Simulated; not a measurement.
# AgI: vibrational heat capacity

AgI (space group Fm3̄m, No. 225); a = 5.899 Å. The phonons behind the curve were computed with LDA by density-functional perturbation theory on 3 × 3 × 3 wavevectors (a plane-wave cutoff of 420 eV and 12 × 12 × 12 k-points), at the computed lattice constants.

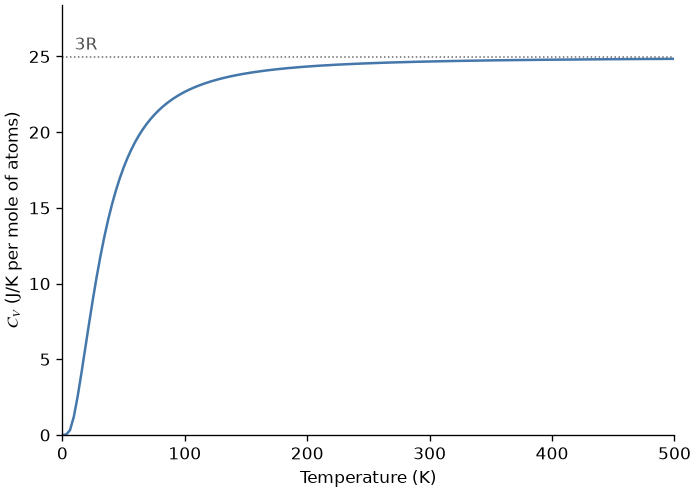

At 300 K the heat capacity is 24.7 J/K per mole of atoms, 99 % of the classical 3R = 24.9. It passes half of the classical value at 33 K. The highest phonon frequency is 123 cm⁻¹, which corresponds to 177 K: far below that temperature the stiffest modes are hardly excited. All of this is harmonic, at constant volume.

The structure is taken as given: this run doesn't tell whether it is the form that the compound takes at room conditions.

Run time: 4.6 min on 2 threads of Intel Xeon Platinum 8488C (Sapphire Rapids), shared host (DFPT phonons, LDA, AgI, 2 atoms, k-mesh 12×12×12, cutoff 420 eV, q-mesh 3×3×3).
